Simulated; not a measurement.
## Preparing K4BeP2 (R-3m) as a host crystal

Before any defect goes in: K4BeP2 (R-3m) at rest, and how it screens a charge.

Program: an electronic-structure code. Level of theory: plane-wave PAW DFT, PBEsol; relaxation of the host's cell and atoms; PAW set soft_1, in the first sound run; inputs show where later runs differ. Results are calculated unless marked as measured.

**1. Set-up**

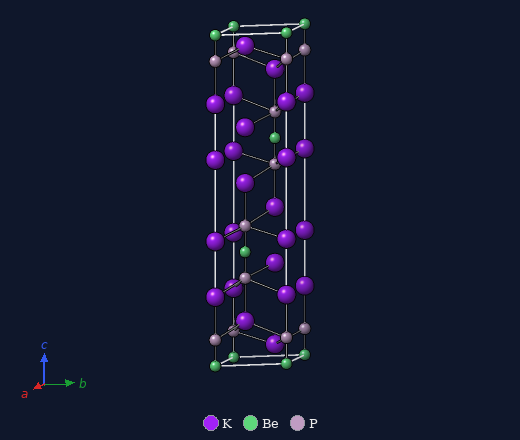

Start, viewed slightly off an axis; potassium purple, beryllium green, phosphorus pink. This picture shows the conventional cell, with its axes. Bonds to atoms that aren't drawn are left out. Some periodic images of atoms are drawn too.

**2. Host cell relaxation**

Lattice and positions are set free, within the symmetry that the program keeps.

Input file cell/input.yaml:

```yaml
crystal:
  lattice:
    - [2.7877922, 1.6095326, 8.3847221]
    - [-2.7877922, 1.6095326, 8.3847221]
    - [0.0, -3.2190651, 8.3847221]
  atoms:
    - { symbol: K, position: [0.62310468, 0.62310468, 0.62310468] }
    - { symbol: K, position: [0.37689532, 0.37689532, 0.37689532] }
    - { symbol: K, position: [0.79136389, 0.79136389, 0.79136389] }
    - { symbol: K, position: [0.20863611, 0.20863611, 0.20863611] }
    - { symbol: Be, position: [1.0, 0.0, 0.0] }
    - { symbol: P, position: [0.92103626, 0.92103626, 0.92103626] }
    - { symbol: P, position: [0.07896374, 0.07896374, 0.07896374] }
basis:
  ecutwfc: 420
  xc_grid: 2
hamiltonian:
  xc: pbesol
  pseudopotentials: { kind: paw, paw: { folder: soft_1 }, xc_functional: pbe }
kpoints:
  mp_grid: { grid: [6, 6, 6] }
scf:
  occupations: { method: fixed }
  max_iter: 100
relax:
  f_tol: 0.005
  max_steps: 60
  cell: {}
output:
  forces: true
  stress: true
checkpoint:
  write: "../cell.run"
  compress: false
  write_wavefunctions: false
  write_every: 100000
```

Command:

```bash
$ dft run input.yaml --threads 4 --pin off --max-ram 15073MiB --backend cpu --events-out ev --progress --plain --runs-dir out
```

Numbers of over 12 decimals in the logs are rounded to 6 here.

The program printed:

```text
[... repeated set-up lines and file paths are left out, and long positions are rounded to six places ...]
basis.fft_grid_basis auto: the FFT boxes are laid along the combinations [[1, 0, -1], [0, 1, -1], [0, 0, 1]] of the cell's own vectors, 5.576, 5.576 and 8.981 Å long. The dense box has 40×40×64 points. [...]
Engine: dft, aarch64-unknown-linux-gnu
Pseudopotentials: kind: paw
Pseudopotential: K, paw, valence charge 9, recommended cutoff 420 eV (normal), soft_1/K.paw
Pseudopotential: Be, paw, valence charge 2, recommended cutoff 420 eV (normal), soft_1/Be.paw
Pseudopotential: P, paw, valence charge 5, recommended cutoff 420 eV (normal), soft_1/P.paw
Functional definition: PBEsol
  exchange = pbesol_x
  correlation = pbesol_c
Crystal: 7 atoms, lattice volume = 225.736 Å³
Basis set: ecut = 420 eV, 4391 PW (Γ), FFT grids on a1−a3, a2−a3, a3, exchange–correlation on 80×80×128 points (8 copies of the dense FFT grid, shifted against one another)
Bands: 31, of which v1, the nominal top of the filled ones, is band 24 counted from 1 (23 counted from 0)
Symmetry: 12 space group operations
Space group: R-3m (ITA 166), of the structure as read, at distance tolerance 6.1e-5 Å
k-points: 32 of 216
Non-local potential: K, projectors of the file, l = 0: 3, l = 1: 2, l = 2: 2
Non-local potential: Be, projectors of the file, l = 0: 2, l = 1: 2, l = 2: 1
Non-local potential: P, projectors of the file, l = 0: 2, l = 1: 2, l = 2: 1
PAW form: soft (Blöchl's): semilocal exchange-correlation on the pseudo side does not see the compensation charge
PAW frozen core: K, regenerated for the run's functional, and the local potential with it (the file was generated under x = pbe(κ = 0.804, μ = 0.219515), c = pbe(β = 0.066725))
PAW frozen core: Be, regenerated for the run's functional, and the local potential with it (the file was generated under x = pbe(κ = 0.804, μ = 0.219515), c = pbe(β = 0.066725))
PAW frozen core: P, regenerated for the run's functional, and the local potential with it (the file was generated under x = pbe(κ = 0.804, μ = 0.219515), c = pbe(β = 0.066725))
PAW one-centre angular grid: K, 110 points (default); XC on 64 Gauss nodes
PAW one-centre angular grid: Be, 110 points (default); XC on 64 Gauss nodes
PAW one-centre angular grid: P, 110 points (default); XC on 64 Gauss nodes
Initial density: superposition of atomic densities (chi_scale 0.1, normalization cell, long waves kept (reshape's long-wave potential 0.04 eV rms))
Initial wavefunctions: pseudopotential atomic-orbital guess
Functional: x = pbesol(κ = 0.804, μ = 0.123457), c = pbesol(β = 0.046)
SCF iter   1: F=—  HF=-7637.681978 eV  |F-HF|=—  |Δ(HF+E_count)|=         —  Δρ=2.07e-2  dr2=2.29e0  ethr=3.10e-3  ⟨swp⟩=5.3  Hψ=4094  notcnv=0  defer=136
preconditioner: auto → Resta (q_TF=auto, 2.108 Å⁻¹)  ε∞=2.4  [insulator: Δε(μ)=1.463 eV  Ē_g=12.992 eV  n_scr=28 (ndim 8)  ℏωp=15.6 eV  f_vac=0.000  ε∞_Penn≈2.4]
SCF iter   2: F=—  HF=-7637.130394 eV  |F-HF|=—  |Δ(HF+E_count)|=   5.52e-1  Δρ=1.04e-2  dr2=3.99e-1  ethr=3.10e-3  ⟨swp⟩=2.1  Hψ=1529  notcnv=0  defer=140
SCF iter   3: F=—  HF=-7637.080270 eV  |F-HF|=—  |Δ(HF+E_count)|=   5.01e-2  Δρ=3.17e-3  dr2=4.79e-2  ethr=8.32e-4  ⟨swp⟩=2.2  Hψ=1194  notcnv=0  defer=127
automatic band count: iteration 3 solves 30 bands in place of 31: the levels show a gap, and the empty bands left out lie too high to hold charge; the band table lists the bands solved (type scf.n_extra_bands for more)
SCF iter   4: F=—  HF=-7637.088138 eV  |F-HF|=—  |Δ(HF+E_count)|=   7.87e-3  Δρ=7.98e-4  dr2=4.39e-3  ethr=9.98e-5  ⟨swp⟩=2.7  Hψ=1211  notcnv=0  defer=127
SCF iter   5: F=—  HF=-7637.089987 eV  |F-HF|=—  |Δ(HF+E_count)|=   1.85e-3  Δρ=3.94e-4  dr2=1.55e-3  ethr=9.14e-6  ⟨swp⟩=4.2  Hψ=1900  notcnv=0  defer=127
SCF iter   6: F=—  HF=-7637.090172 eV  |F-HF|=—  |Δ(HF+E_count)|=   1.85e-4  Δρ=1.22e-4  dr2=7.83e-5  ethr=3.23e-6  ⟨swp⟩=2.1  Hψ=1183  notcnv=0  defer=127
SCF iter   7: F=—  HF=-7637.090378 eV  |F-HF|=—  |Δ(HF+E_count)|=   2.05e-4  Δρ=3.26e-5  dr2=5.13e-6  ethr=1.63e-7  ⟨swp⟩=3.1  Hψ=1773  notcnv=0  defer=127
SCF iter   8: F=—  HF=-7637.090391 eV  |F-HF|=—  |Δ(HF+E_count)|=   1.36e-5  Δρ=8.81e-6  dr2=3.02e-7  ethr=1.07e-8  ⟨swp⟩=2.1  Hψ=1585  notcnv=0  defer=127
SCF iter   9: F=-7637.090392 eV  HF=-7637.090392 eV  |F-HF|=3.71e-9  |Δ(HF+E_count)|=   2.91e-7  Δρ=3.33e-6  dr2=2.33e-8  ethr=2.08e-10  ⟨swp⟩=5.4  Hψ=3482  notcnv=0
SCF 1 converged in 9 iterations: F = -7637.090392 eV  dr2 = 2.33e-8
  greatest PAW one-centre occupation: 0.987 electrons in one spin orbital (limit 2), on the K atom at site 1 (counted from 0), in its partial waves of l = 0
relax step   1: F+E_penalty+E_count = -7637.09039153 eV  Δ(F+E_penalty+E_count) = +0.000e0 eV  max|allowed force component| = 1.083e-1 eV/Å  Δτ_max = 0.0000 Å  P = -0.476 GPa  Ω = 225.736 Å³  (9 SCF iters, dr2 threshold 1.00e-7 eV, accepted)
[... the SCF cycles and remarks between the steps are left out from here to the last step ...]
relax step   2: F+E_penalty+E_count = -7637.10106659 eV  Δ(F+E_penalty+E_count) = -1.068e-2 eV  max|allowed force component| = 2.279e-2 eV/Å  Δτ_max = 0.0095 Å  P = -0.237 GPa  Ω = 221.968 Å³  energy of the carried Pulay correction = +4.931e-5 eV  (5 SCF iters, dr2 threshold 7.00e-7 eV, accepted)
relax step   3: F+E_penalty+E_count = -7637.10361306 eV  Δ(F+E_penalty+E_count) = -2.546e-3 eV  max|allowed force component| = 1.456e-2 eV/Å  Δτ_max = 0.0057 Å  P = -0.005 GPa  Ω = 218.901 Å³  energy of the carried Pulay correction = +9.008e-5 eV  (6 SCF iters, dr2 threshold 1.92e-7 eV, accepted)
relax step   4: F+E_penalty+E_count = -7637.10363095 eV  Δ(F+E_penalty+E_count) = -1.789e-5 eV  max|allowed force component| = 5.367e-3 eV/Å  Δτ_max = 0.0003 Å  P = -0.006 GPa  Ω = 218.987 Å³  energy of the carried Pulay correction = +8.893e-5 eV  (4 SCF iters, dr2 threshold 1.33e-8 eV, accepted)
relax step   5: F+E_penalty+E_count = -7637.10363391 eV  Δ(F+E_penalty+E_count) = -2.962e-6 eV  max|allowed force component| = 9.075e-5 eV/Å  Δτ_max = 0.0002 Å  P = -0.000 GPa  Ω = 218.964 Å³  energy of the carried Pulay correction = +8.923e-5 eV  (4 SCF iters, dr2 threshold 1.80e-9 eV, accepted)
Basis set: ecut = 420 eV, 4275 PW (Γ), FFT grids on a1−a3, a2−a3, a3, exchange–correlation on 80×80×120 points (8 copies of the dense FFT grid, shifted against one another)
Initial wavefunctions: pseudopotential atomic-orbital guess (no wavefunctions were taken with the density)
iter 1 solved again at ethr=1.14e-5 eV; its pass at ethr=3.10e-3 eV (dr2=5.48e-3 eV) is discarded
SCF iter   1: F=—  HF=-7637.103430 eV  |F-HF|=—  |Δ(HF+E_count)|=         —  Δρ=8.47e-6  dr2=1.58e-7  ethr=1.14e-5  ⟨swp⟩=3.2  Hψ=6169  notcnv=0  defer=158
eigensolver tolerance schedule: the retry pair's looser diagonalisation over-reported the residual by 34631.31 of it (diagonalisation noise at an unbounded share of the residual, at the tolerance the schedule requests for it); [...]
SCF iter   2: F=—  HF=-7637.103558 eV  |F-HF|=—  |Δ(HF+E_count)|=   1.29e-4  Δρ=5.94e-6  dr2=1.44e-7  ethr=3.30e-10  ⟨swp⟩=4.0  Hψ=2542  notcnv=0  defer=158
SCF iter   3: F=—  HF=-7637.103558 eV  |F-HF|=—  |Δ(HF+E_count)|=   2.09e-8  Δρ=4.03e-6  dr2=3.00e-8  ethr=3.00e-10  ⟨swp⟩=2.0  Hψ=1039  notcnv=0  defer=158
SCF iter   4: F=—  HF=-7637.103558 eV  |F-HF|=—  |Δ(HF+E_count)|=   8.59e-9  Δρ=1.30e-6  dr2=1.40e-9  ethr=6.25e-11  ⟨swp⟩=2.0  Hψ=1150  notcnv=0  defer=158
SCF iter   5: F=—  HF=-7637.103558 eV  |F-HF|=—  |Δ(HF+E_count)|=   2.23e-9  Δρ=1.94e-7  dr2=1.25e-10  ethr=2.93e-12  ⟨swp⟩=3.9  Hψ=1857  notcnv=0  defer=158
SCF iter   6: F=-7637.103558 eV  HF=-7637.103558 eV  |F-HF|=9.09e-12  |Δ(HF+E_count)|=  1.46e-11  Δρ=1.14e-7  dr2=2.94e-11  ethr=1.00e-12  ⟨swp⟩=5.0  Hψ=3063  notcnv=0
SCF 6 converged in 6 iterations: F = -7637.103558 eV  dr2 = 2.94e-11
relax step   6: F+E_penalty+E_count = -7637.10355843 eV  Δ(F+E_penalty+E_count) = +7.548e-5 eV  max|allowed force component| = 8.538e-5 eV/Å  Δτ_max = 0.0000 Å  P = -0.001 GPa  Ω = 218.964 Å³  stress off target by 1.10e-3 GPa  SCF on the basis re-selected at this cell (its energy is not comparable with the rows above)  (6 SCF iters)
basis re-selected at this cell: Δ(F+E_penalty+E_count) = +7.548e-5 eV, ΔP = -0.001 GPa vs the last step (what re-selecting the basis moved, of the pressure what is left beyond the Pulay correction that the steps carried, after the strain that the cell walked [...]
SCF converged after 6 iterations
Free energy (F): -7637.103558 eV
Harris-Foulkes:  -7637.103558 eV  (|F-HF|=9.09e-12)
Internal energy: -7637.103558 eV  (E = F + TS)
E sigma→0 (E₀):  -7637.103558 eV
Fermi energy:    3.410702 eV
--- Per-component energies (eV) ---
  E_band       = -450.052736
  E_kinetic    = 1171.964137
  E_local      = -2640.568507  (includes V_loc(G=0)·N_el)
  E_nonlocal   = 124.675223
  E_hartree    = 913.662752
  E_xc         = -697.244904
  E_vxc        = -796.639005  (∫ρ·V_xc dr)
  E_paw        = -4191.601873  (= ΣΔE_a)
  E_vpaw       = -136.809970  (= ΣTr[D̂ρ^β])
  E_aug_tail   = -0.000018  (compensation charges beyond the density's cutoff)
  E_ewald      = -2318.523633
  E_core_change = 0.533265  (= ΣΔE_core)
  E_smearing   = -0.000000  (= −TS)
  E_closure    = 0.000000  (closes the sum)
  Σ components = -7637.103558   (vs F -7637.103558, Δ=0.00e0)
--- Forces (eV/Å), atoms counted from 1 ---
  atom   1  K     -0.00000000     0.00000000     0.00004202
  atom   2  K      0.00000000    -0.00000000    -0.00004202
  atom   3  K     -0.00000000    -0.00000000    -0.00007032
  atom   4  K      0.00000000     0.00000000     0.00007032
  atom   5  Be     0.00000000     0.00000000    -0.00000000
  atom   6  P      0.00000000    -0.00000000    -0.00008538
  atom   7  P     -0.00000000     0.00000000     0.00008538
  max |Σ_I F_I| component: 9.25e-18 eV/Å
--- Stress (GPa, compression-positive) ---
       -0.000658       0.000000       0.000000
        0.000000      -0.000658      -0.000000
        0.000000      -0.000000      -0.001104
  P = ⅓ Tr σ = -0.0008 GPa (-0.008 kbar)
--- Relaxed structure (5 steps of the walk, 5 accepted, 1 SCFs on fresh bases) ---
  F+E_penalty+E_count = -7637.10355843 eV   max|allowed force component| = 8.538e-5 eV/Å   (the final SCF, on the basis selected at the relaxed cell)
  cell:  # Å, volume = 218.9641 Å³
    - [2.754423, 1.590267, 8.331456]
    - [-2.754423, 1.590267, 8.331456]
    - [0, -3.180534, 8.331456]
  atoms:
    - { symbol: K, position: [0.622865, 0.622865, 0.622865] }
    - { symbol: K, position: [0.377135, 0.377135, 0.377135] }
    - { symbol: K, position: [0.791355, 0.791355, 0.791355] }
    - { symbol: K, position: [0.208645, 0.208645, 0.208645] }
    - { symbol: Be, position: [1.0, 5.551115123125783e-17, -5.551115123125783e-17] }
    - { symbol: P, position: [0.920450, 0.920450, 0.920450] }
    - { symbol: P, position: [0.079550, 0.079550, 0.079550] }
```

Elapsed: 12 s, on 4 threads of Arm Neoverse V2, shared host; peak memory 0.6 GiB; 45 s of CPU time.

Step by step:

| step | energy less that of the first step (eV) | largest force component (eV/Å) | pressure (GPa) | volume (Å³) |
| --- | --- | --- | --- | --- |
| 1 | 0.0000 | 0.1083 | -0.48 | 225.74 |
| 2 | -0.0107 | 0.0228 | -0.24 | 221.97 |
| 3 | -0.0132 | 0.0146 | 0.00 | 218.90 |
| 4 | -0.0132 | 0.0054 | -0.01 | 218.99 |
| 5 | -0.0132 | 0.0001 | 0.00 | 218.96 |
| 6* | -0.0132 | 0.0001 | 0.00 | 218.96 |

Relaxation steps marked * repeat the geometry before them on a plane-wave basis chosen anew for their cell, so energy and pressure can jump there.

The run keeps the 12 symmetry operations that it works with, so distortions that break them were not tested.

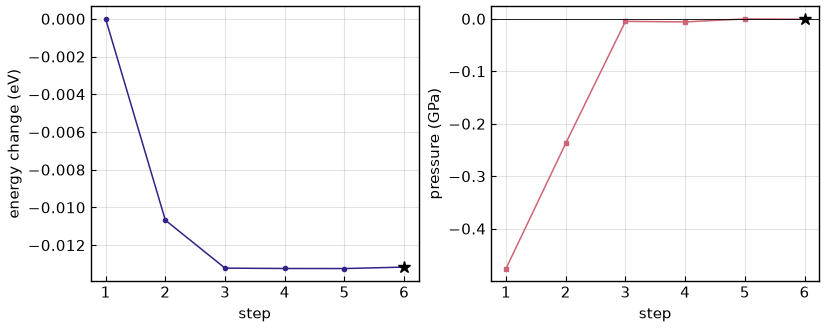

Energy and pressure along the relaxation. Stars mark steps on a basis chosen anew.

| conventional cell, symmetrised | before | after | change |
| --- | --- | --- | --- |
| a (Å) | 5.576 | 5.509 | -1.2 % |
| b (Å) | 5.576 | 5.509 | -1.2 % |
| c (Å) | 25.154 | 24.994 | -0.6 % |
| volume (Å³/atom) | 32.25 | 31.28 | -3.0 % |

The atoms that moved most (Å, as changes of fractional coordinates times the final cell):

| atom | dx | dy | dz | length |
| --- | --- | --- | --- | --- |
| P7 | 0.000 | 0.000 | 0.015 | 0.015 |
| P6 | 0.000 | 0.000 | -0.015 | 0.015 |
| K2 | 0.000 | 0.000 | 0.006 | 0.006 |
| K1 | 0.000 | 0.000 | -0.006 | 0.006 |

This step gave:

- pressure: -8.07e-4 GPa

The relaxation ends with a largest force component of 8.5e-5 eV/Å and a pressure of 0.00 GPa.

**3. Dielectric tensors of the host**

The response to a uniform electric field gives the electronic dielectric tensor.

This step: plane-wave PAW DFPT, PBEsol; dielectric tensors, Born charges and zone-centre modes of the host; PAW set soft_1.

Input file eps/input.yaml:

```yaml
crystal:
  lattice:
    - [2.7544232397, 1.5902670155, 8.3314558504]
    - [-2.7544232397, 1.5902670155, 8.3314558504]
    - [0.0, -3.1805339813, 8.3314558599]
  atoms:
    - { symbol: K, position: [0.6228649829, 0.6228649829, 0.6228649829] }
    - { symbol: K, position: [0.3771350171, 0.3771350171, 0.3771350171] }
    - { symbol: K, position: [0.7913547685, 0.7913547685, 0.7913547685] }
    - { symbol: K, position: [0.2086452315, 0.2086452315, 0.2086452315] }
    - { symbol: Be, position: [1.0, 0.0, 0.0] }
    - { symbol: P, position: [0.9204497026, 0.9204497026, 0.9204497026] }
    - { symbol: P, position: [0.0795502974, 0.0795502974, 0.0795502974] }
basis:
  ecutwfc: 420
hamiltonian:
  xc: pbesol
  pseudopotentials: { kind: paw, paw: { folder: soft_1 }, xc_functional: pbe }
kpoints:
  mp_grid: { grid: [5, 5, 5] }
scf:
  occupations: { method: fixed }
  max_iter: 100
phonons:
  method: dfpt
  dielectric: true
  rigid_motions: translations
```

The program printed:

```text
[...]
Crystal: 7 atoms, lattice volume = 218.964 Å³
Basis set: ecut = 420 eV, 4275 PW (Γ), exchange–correlation on 120×120×120 points (8 copies of the dense FFT grid, shifted against one another)
Bands: 31, of which v1, the nominal top of the filled ones, is band 24 counted from 1 (23 counted from 0)
Symmetry: 12 space group operations
k-points: 39 of 125 (irreducible under 2 space group operations, time reversal used)
[...]
SCF iter   1: F=—  HF=-7637.697772 eV  |F-HF|=—  |Δ(HF+E_count)|=         —  Δρ=2.10e-2  dr2=2.26e0  ethr=3.10e-3  ⟨swp⟩=5.1  Hψ=4893  notcnv=0  defer=154
[...]
SCF iter  12: F=-7637.103398 eV  HF=-7637.103398 eV  |F-HF|=1.82e-11  |Δ(HF+E_count)|=  1.04e-10  Δρ=6.64e-8  dr2=2.11e-11  ethr=1.00e-12  ⟨swp⟩=21.1  Hψ=9670  notcnv=0
SCF 1 converged in 12 iterations: F = -7637.103398 eV  dr2 = 2.11e-11
[...]
NSCF: frozen V_eff on 10 k-points
DFPT response loops at Γ: preconditioner auto → Resta (q_TF=auto, 2.119 Å⁻¹)  ε∞=7.2 (no band partly filled); β = 1.00, the filter's whole step (`scf.mixing.beta` (0.50) is not read by the response loops at its default; [...]
── the response to a field inside a basis, on 6×6×6 k-points: an SCF that follows is theirs, and a resumed run solves both again ──
Bands: 25, of which v1, the nominal top of the filled ones, is band 24 counted from 1 (23 counted from 0)
k-points: 28 of 216
[...]
Eigensolver: Dense (28 Hₖ)
SCF iter   1: F=—  HF=-7637.084854 eV  |F-HF|=—  |Δ(HF+E_count)|=         —  Δρ=1.07e-4  dr2=5.11e-6  ethr=1.00e-1
[...]
SCF iter   3: F=-7637.084859 eV  HF=-7637.084859 eV  |F-HF|=1.74e-8  |Δ(HF+E_count)|=   1.53e-6  Δρ=4.80e-6  dr2=2.83e-8  ethr=2.48e-9
SCF 1 converged in 3 iterations: F = -7637.084859 eV  dr2 = 2.83e-8
[...]
WARN: field response: ε∞ stands inside a basis, on 6×6×6 points; [...]
SCF converged after 12 iterations
Free energy (F): -7637.103398 eV
[...]
Internal energy: -7637.103398 eV  (E = F + TS)
E sigma→0 (E₀):  -7637.103398 eV
Fermi energy:    3.407124 eV
[...]
--- Band table (eV; the first three rows and the last of 39) ---
[...]
[... further k-points left out ...]
--- Phonons (Γ-DFPT): 8 representative perturbations + reference, on 39 of 125 k-points (Σ response iterations 29) ---
  k mesh reduced under 2 symmetry operations, with k and −k counted as one. Each operation leaves every solved perturbation unchanged. A smaller set is not considered because the run solves the response to a homogeneous field
  ASR residual: 9.809e-5 → 0.000e0 eV/Å²; symmetrization residual: 1.645e-6 eV/Å²
  ASR residual per site (eV/Å²): 8.47e-6 8.47e-6 5.78e-6 5.78e-6 9.81e-5 1.81e-5 1.81e-5
  Γ frequencies (cm⁻¹): 0.00 0.00 0.00 55.10 55.10 79.10 82.98 104.08 104.08 119.00 119.74 119.74 139.42 153.44 153.44 154.75 154.75 330.66 330.66 364.02 858.17
  ε∞ (high-frequency dielectric tensor):
        4.120137     0.000000     0.000000
        0.000000     4.120137     0.000000
       -0.000000     0.000000     4.996238
  ε⁰ (static dielectric tensor: ions relaxed, cell fixed):
        7.220648    -0.000000    -0.000000
       -0.000000     7.220648     0.000000
       -0.000000     0.000000    11.022969
  ε⁰ − ε∞ (ionic part):
        3.100511    -0.000000    -0.000000
       -0.000000     3.100511     0.000000
       -0.000000     0.000000     6.026731
  softest optical mode at Γ: 55.10 cm⁻¹; the repairs (sum rule, projections) moved no ω² at Γ by more than (2.00 cm⁻¹)²
  Born effective charges Z* (e; rows j = field, columns β = displacement):
    site 0:
         1.06989    0.00000   -0.00000
         0.00000    1.06989   -0.00000
        -0.00000   -0.00000    0.69622
    site 1:
         1.06989    0.00000   -0.00000
         0.00000    1.06989   -0.00000
        -0.00000   -0.00000    0.69622
    site 2:
         0.91364    0.00000   -0.00000
         0.00000    0.91364    0.00000
        -0.00000    0.00000    1.30954
    site 3:
         0.91364    0.00000   -0.00000
         0.00000    0.91364    0.00000
         0.00000    0.00000    1.30954
    site 4:
        -0.66543    0.00000   -0.00000
         0.00000   -0.66543    0.00000
         0.00000    0.00000    1.95313
    site 5:
        -1.65082    0.00000    0.00000
         0.00000   -1.65082   -0.00000
        -0.00000   -0.00000   -2.98232
    site 6:
        -1.65082    0.00000    0.00000
         0.00000   -1.65082   -0.00000
        -0.00000   -0.00000   -2.98232
  Z* charge neutrality: 4.811e-3 e pre-enforcement
  solved inside a basis spanned on kpoints, on 6×6×6 k-points, its susceptibility summed on 10×10×10: ε∞ is read to err by 1.7e-2, Z* by 1.6e-2 e (field_mesh: kpoints solves on kpoints); Z* is corrected for what the basis lacks
  optical modes at Γ without the LO–TO term, one row a degenerate level:
      ω (cm⁻¹)  modes    IR ((D/Å)²/amu)
         55.10      2             0.0000
         79.10      1             0.0000
         82.98      1             2.0198
        104.08      2             0.5743
        119.00      1             0.0000
        119.74      2             0.0000
        139.42      1             5.8562
        153.44      2            13.5360
        154.75      2             0.0000
        330.66      2             0.9482
[...]
optical modes at Γ + LO–TO along q̂ = [1.0000, 0.0000, 0.0000]:
      ω (cm⁻¹)  modes    IR ((D/Å)²/amu)
[...]
optical modes at Γ + LO–TO along q̂ = [0.0000, 1.0000, 0.0000]:
      ω (cm⁻¹)  modes    IR ((D/Å)²/amu)
[...]
optical modes at Γ + LO–TO along q̂ = [0.0000, 0.0000, 1.0000]:
      ω (cm⁻¹)  modes    IR ((D/Å)²/amu)
         55.10      2             0.0000
         79.10      1             0.0000
         93.52      1             0.4149
        104.08      2             0.5743
        119.00      1             0.0000
        119.74      2             0.0000
        153.44      2            13.5360
        154.75      2             0.0000
        179.48      1             6.7355
        330.66      2             0.9482
        364.02      1             0.0000
        878.50      1            18.4607
```

Run time: 2.5 min. Hardware: 4 threads; peak memory 1.7 GiB; 9.5 min of CPU time.

The column dr2 measures how far the density is from self-consistency, as an energy; F and HF (Harris–Foulkes) agree once it is small.

Electronic dielectric tensor:

```
4.12 0.00 0.00
0.00 4.12 0.00
0.00 0.00 5.00
```

Static dielectric tensor:

```
 7.22  0.00  0.00
 0.00  7.22  0.00
 0.00  0.00 11.02
```

The principal values of the electronic dielectric tensor are 4.12, 4.12 and 5.00. The principal values of the static dielectric tensor are 7.22, 7.22 and 11.02.

(Continued in part 2 of 3.)

[Logs are printed without paths, hosts, clocks, repeated set-up lines and the standing remarks that a program may print on its own settings, such as how far it seeks lower states.]

[Hosts, paths, dates, database ids (printed as entryN), source tags and the programs' standing remarks are cut or masked in the printed files.]

[Runs of the host that timed out are not shown.]

[For some hosts the program warned that the k-mesh of the response run may be too coarse for force constants and the static dielectric constant; such warnings are not always shown.]
